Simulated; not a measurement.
# FGaH₂SSi: one molecule under many settings, part 2 of 2

Gaussian basis; the settings change from run to run. Earlier steps stand in the parts before.

## (7) SVWN5/STO-3G

Contents of in.yaml:

```yaml
crystal:
  periodic: [false, false, false]
  atoms:
    - {symbol: F, position_ang: [0.086218, -1.266020, -0.727564]}
    - {symbol: Ga, position_ang: [-1.690152, -1.311035, 1.501460]}
    - {symbol: Si, position_ang: [0.418621, 0.285109, -0.383441]}
    - {symbol: S, position_ang: [-0.701339, 0.811244, 1.298337]}
    - {symbol: H, position_ang: [1.879242, 0.352599, -0.146990]}
    - {symbol: H, position_ang: [0.049412, 1.064103, -1.587901]}
basis:
  gaussian: {orbitals: STO-3G}
hamiltonian: {xc: {name: SVWN5}}
```

Command:

```
$ dft run in.yaml --threads 2 --pin off --events-out ev --progress --plain --max-ram 4352MiB
```

What it wrote:

```text
Functional definition: SVWN5
  name "SVWN5"
  cite "Dirac, Proc. Camb. Phil. Soc. 26, 376 (1930) doi:10.1017/S0305004100016108"
  cite "Slater, Phys. Rev. 81, 385 (1951) doi:10.1103/PhysRev.81.385"
  cite "Vosko, Wilk & Nusair, Can. J. Phys. 58, 1200 (1980) doi:10.1139/p80-159"
  exchange = slater_x
  correlation = vwn5_c
465 factors; integrals over basis functions are off by at most 6.7e-5 eV
mean field evaluation 1: about -71638.6960 eV, gradient 9.3e1 eV
mean field evaluation 2: about -72410.8997 eV, gradient 1.7e2 eV
mean field evaluation 4: about -72599.5439 eV, gradient 1.7e2 eV
mean field evaluation 8: about -72784.9827 eV, gradient 5.0e1 eV
mean field evaluation 16: about -72798.1136 eV, gradient 6.6e-1 eV
mean field evaluation 32: about -72798.1368 eV, gradient 7.9e-2 eV
mean field evaluation 64: about -72778.0309 eV, gradient 6.7e1 eV
mean field evaluation 96: about -72793.9643 eV, gradient 2.7e1 eV
mean field evaluation 128: about -72798.0359 eV, gradient 4.9e0 eV
mean field evaluation 160: about -72798.0998 eV, gradient 2.9e-1 eV
mean field evaluation 192: about -72798.1155 eV, gradient 9.3e-2 eV
mean field evaluation 224: about -72794.4094 eV, gradient 2.4e1 eV
mean field evaluation 256: about -72798.0818 eV, gradient 8.7e-1 eV
mean field evaluation 288: about -72798.0916 eV, gradient 1.4e-1 eV
mean field evaluation 320: about -72798.0815 eV, gradient 2.8e-1 eV
mean field -72798.13716898 eV, -2675.2821966104 hartree, gradient 3.7e-6 eV, S^2 0.000000; 16 other end points of the search recorded, 0 dependent functions left out
reference -72798.13718850 eV, -2675.2821973276 hartree; 36, 36 occupied and 7, 7 virtual orbitals, 465 factors
Total energy: -72798.13718850 eV, -2675.2821973276 hartree
```

Wall time 7 s (2 threads of Arm Neoverse V1, shared host).

## (8) RPA/6-31G

Set apart from the defaults: the search for lower states set to full.

in.yaml, as its differences from that of step 7:

```diff
@@ -10,3 +10,5 @@
 basis:
-  gaussian: {orbitals: STO-3G}
-hamiltonian: {xc: {name: SVWN5}}
+  gaussian: {orbitals: 6-31G}
+hamiltonian: {xc: {name: PBE0}}
+correlation: {method: rpa}
+scf: {lower_state_search: full}
```

Launched as before.

What it wrote:

```text
Functional definition: PBE0
  name "PBE0"
  cite "Adamo & Barone, J. Chem. Phys. 110, 6158 (1999) doi:10.1063/1.478522"
  cite "Perdew, Burke & Ernzerhof, Phys. Rev. Lett. 77, 3865 (1996) doi:10.1103/PhysRevLett.77.3865"
  parent pbe
  parameter a = 0.25
  parameter kappa = 0.804
  parameter beta = 0.06672455060314922
  exchange = (1 - a)*pbe_x(kappa = kappa, mu = beta*pi^2/3) + a*exact_x
  correlation = pbe_c(beta = beta)
672 factors; integrals over basis functions are off by at most 2.9e-4 eV
mean field evaluation 1: about -73811.6031 eV, gradient 3.3e1 eV
mean field evaluation 2: about -73811.6309 eV, gradient 3.3e1 eV
mean field evaluation 4: about -73813.9705 eV, gradient 1.3e0 eV
mean field evaluation 8: about -73813.9796 eV, gradient 4.0e-2 eV
mean field evaluation 16: about -73813.9796 eV, gradient 3.3e-6 eV
mean field -73813.97956746 eV, -2712.6137161919 hartree, gradient 3.3e-6 eV, S^2 0.000000; 0 other end points of the search recorded, 0 dependent functions left out
20 core orbitals not correlated: weight in the atoms' cores, before any rotation towards them, 1.000 or more for the frozen orbitals, at most 0.000 for the correlated occupied ones
reference -73741.32288987 eV, -2709.9436325387 hartree; 16, 16 occupied and 32, 32 virtual orbitals, 672 factors
Total energy: -73756.59236176 eV, -2710.5047752807 hartree
```

Wall time 2.3 s (2 threads of Arm Neoverse V1, shared host).

## (9) wB97/6-31G*

Options: a grid of angular degree 11, high accuracy.

in.yaml, as its differences from that of step 8:

```diff
@@ -10,5 +10,5 @@
 basis:
-  gaussian: {orbitals: 6-31G}
-hamiltonian: {xc: {name: PBE0}}
-correlation: {method: rpa}
-scf: {lower_state_search: full}
+  gaussian: {orbitals: "6-31G*", final_grid: {core_spheres: 5, valence_spheres: 4, degree: 11}}
+hamiltonian: {xc: {name: wB97}}
+accuracy: high
+output: {forces: true}
```

Launched as before.

What it wrote:

```text
Functional definition: wB97
  name "wB97"
  cite "Chai & Head-Gordon, J. Chem. Phys. 128, 084106 (2008) doi:10.1063/1.2834918"
  cite "Becke, J. Chem. Phys. 107, 8554 (1997) doi:10.1063/1.475007"
  parameter omega = 0.4/bohr
  parameter cx1 = 1.13116
  parameter cx2 = -2.74915
  parameter cx3 = 12.0900
  parameter cx4 = -5.71642
  parameter css1 = -2.55352
  parameter css2 = 11.8926
  parameter css3 = -26.9452
  parameter css4 = 17.0927
  parameter cos1 = 3.99051
  parameter cos2 = -17.0066
  parameter cos3 = 1.07292
  parameter cos4 = 8.88211
  # The coefficients of nought are those of the uniform gas.
  exchange = spin_sum(e_x_unif_sr(omega)*poly(b97_u_x, 1, cx1, cx2, cx3, cx4)) + exact_x_lr(omega)
  correlation = spin_sum(e_c_pw_same_spin*poly(b97_u_same, 1, css1, css2, css3, css4))
      + integral(e_c_pw_opposite_spin*poly(b97_u_opposite, 1, cos1, cos2, cos3, cos4))
1810 factors; integrals over basis functions are off by at most 4.1e-9 eV
533 factors; integrals over basis functions are off by at most 2.4e-9 eV
mean field evaluation 1: about -73836.3056 eV, gradient 3.3e1 eV
mean field evaluation 2: about -73837.0149 eV, gradient 3.3e1 eV
mean field evaluation 4: about -73838.5802 eV, gradient 1.2e0 eV
mean field evaluation 8: about -73838.5941 eV, gradient 3.3e-2 eV
mean field evaluation 16: about -73838.5941 eV, gradient 4.3e-5 eV
mean field -73838.59411294 eV, -2713.5182840537 hartree, gradient 3.2e-8 eV, S^2 0.000000; 0 other end points of the search recorded, 0 dependent functions left out
the calculation of the forces begins
reference -73838.59411209 eV, -2713.5182840226 hartree; 36, 36 occupied and 56, 56 virtual orbitals, 1810 factors
Total energy: -73838.59411209 eV, -2713.5182840226 hartree
Atom 0 at     0.086218    -1.266020    -0.727564 Å, force    -0.274388    -0.635572     0.035083 eV/Å
Atom 1 at    -1.690152    -1.311035     1.501460 Å, force     0.121572     0.124231    -0.092659 eV/Å
Atom 2 at     0.418621     0.285109    -0.383441 Å, force     0.188192     0.560021     0.035768 eV/Å
Atom 3 at    -0.701339     0.811244     1.298337 Å, force    -0.025715    -0.175089    -0.053133 eV/Å
Atom 4 at     1.879242     0.352599    -0.146990 Å, force     0.012414     0.056271     0.051523 eV/Å
Atom 5 at     0.049412     1.064103    -1.587901 Å, force    -0.022075     0.070138     0.023418 eV/Å
Dipole moment:    -0.077088    -0.236133    -0.019479 e Å
```

It took 4.8 s on 2 threads of Arm Neoverse V1, shared host.

Largest force 0.693 eV/Å, dipole 1.20 D.

## (10) B2GP-PLYP/def2-mTZVP

Set apart from the defaults: high accuracy.

in.yaml, as its differences from that of step 9:

```diff
@@ -10,4 +10,4 @@
 basis:
-  gaussian: {orbitals: "6-31G*", final_grid: {core_spheres: 5, valence_spheres: 4, degree: 11}}
-hamiltonian: {xc: {name: wB97}}
+  gaussian: {orbitals: def2-mTZVP}
+hamiltonian: {xc: {name: B2GP-PLYP}}
 accuracy: high
```

Launched as before.

What it wrote:

```text
Functional definition: B2GP-PLYP
  name "B2GP-PLYP"
  cite "Karton, Tarnopolsky, Lamère, Schatz & Martin, J. Phys. Chem. A 112, 12868 (2008) doi:10.1021/jp801805p"
  cite "Becke, Phys. Rev. A 38, 3098 (1988) doi:10.1103/PhysRevA.38.3098"
  cite "Lee, Yang & Parr, Phys. Rev. B 37, 785 (1988) doi:10.1103/PhysRevB.37.785"
  parameter a = 0.65
  parameter c = 0.36
  exchange = (1 - a)*b88_x + a*exact_x
  correlation = (1 - c)*lyp_c + c*(mp2_os + mp2_ss)
1981 factors; integrals over basis functions are off by at most 1.1e-8 eV
mean field evaluation 1: about -73809.8803 eV, gradient 3.2e1 eV
mean field evaluation 2: about -73810.1938 eV, gradient 3.2e1 eV
mean field evaluation 4: about -73812.2053 eV, gradient 2.0e0 eV
mean field evaluation 8: about -73812.2305 eV, gradient 1.5e-1 eV
mean field evaluation 16: about -73812.2307 eV, gradient 4.7e-4 eV
mean field -73812.23065863 eV, -2712.5494449776 hartree, gradient 3.9e-8 eV, S^2 0.000000; 0 other end points of the search recorded, 0 dependent functions left out
20 core orbitals not correlated: weight in the atoms' cores, before any rotation towards them, 1.000 or more for the frozen orbitals, at most 0.000 for the correlated occupied ones
reference -73812.23067727 eV, -2712.5494456628 hartree; 16, 16 occupied and 69, 69 virtual orbitals, 1981 factors
second order -18.37764755 eV of doubles, -0.00000000 eV of singles
the calculation of the forces begins
Total energy: -73818.84663039 eV, -2712.7925774554 hartree
Atom 0 at     0.086218    -1.266020    -0.727564 Å, force    -0.055442    -0.258755    -0.057143 eV/Å
Atom 1 at    -1.690152    -1.311035     1.501460 Å, force    -0.078302    -0.061137     0.069304 eV/Å
Atom 2 at     0.418621     0.285109    -0.383441 Å, force     0.366139     0.425732    -0.255543 eV/Å
Atom 3 at    -0.701339     0.811244     1.298337 Å, force    -0.086255     0.031851     0.125529 eV/Å
Atom 4 at     1.879242     0.352599    -0.146990 Å, force    -0.198874    -0.020136    -0.039820 eV/Å
Atom 5 at     0.049412     1.064103    -1.587901 Å, force     0.052734    -0.117554     0.157673 eV/Å
Dipole moment:    -0.098864    -0.171223     0.040279 e Å
```

Run time: 24 s. Hardware: 2 threads of Arm Neoverse V1, shared host; peak memory 0.51 GiB.

Largest force 0.617 eV/Å, dipole 0.97 D.

## (11) The runs in one table

| level | charge | multiplicity | geometry | functions | energy (eV) | time |
| --- | --- | --- | --- | --- | --- | --- |
| rPW86-PBE/cc-pVTZ | 0 | 1 | relaxed | 169 | -73883.115 | 9.5 s |
| PBE-QIDH/def2-mTZVP | 0 | 1 | scaled | 105 | -73812.403 | 8 s |
| HSE06/def2-TZVPD | 0 | 1 | relaxed | 201 | -74282.365 | 29 s |
| wB97/cc-pVDZ | 0 | 1 | relaxed | 87 | -73845.997 | 4.7 s |
| wB97X/def2-mTZVPP | 0 | 1 | relaxed | 124 | -74299.404 | 6.5 s |
| SVWN5/STO-3G | 0 | 1 | relaxed | 43 | -72798.137 | 7 s |
| RPA/6-31G | 0 | 1 | relaxed | 68 | -73756.592 | 2.3 s |
| wB97/6-31G* | 0 | 1 | relaxed | 92 | -73838.594 | 4.8 s |
| B2GP-PLYP/def2-mTZVP | 0 | 1 | relaxed | 105 | -73818.847 | 24 s |

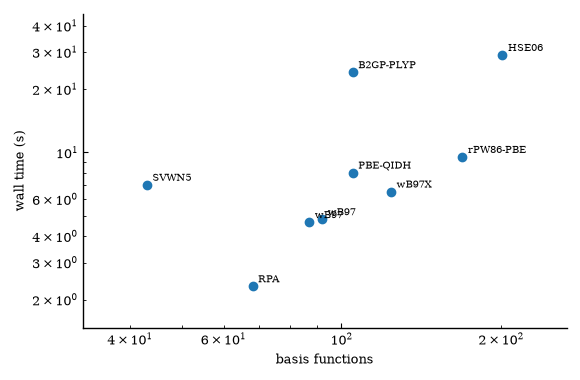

Wall time against the number of basis functions (shared host).

## (12) Outcome

The summary covers parts 1 to 2.

| quantity | value |
| --- | --- |
| runs | 9 |
| quickest | RPA/6-31G, 2.3 s |
| slowest | HSE06/def2-TZVPD, 29 s |
| spread of total energies, same state and geometry | 1501.3 eV |
| dipole, same state and geometry | 0.97 to 1.25 D |

**Reading.** HSE06/def2-TZVPD took 13 times as long as RPA/6-31G. The jobs differ in tasks and options as well as level. The totals spread over 1501 eV; they can't be compared across methods or bases. Some of these runs are scalar-relativistic and others not, which shifts the totals of all-electron atoms past neon by eV; core potentials, where a basis has them, take the core out of the total altogether. At the PBE0-D4/def2-TZVP geometry and in the same state, runs without warnings or point charges leave forces up to 0.69 eV/Å (wB97/6-31G*), against 2.6 eV/Å where the atoms were moved. At that geometry and state the dipole changes by 29 % between the lowest and highest value.
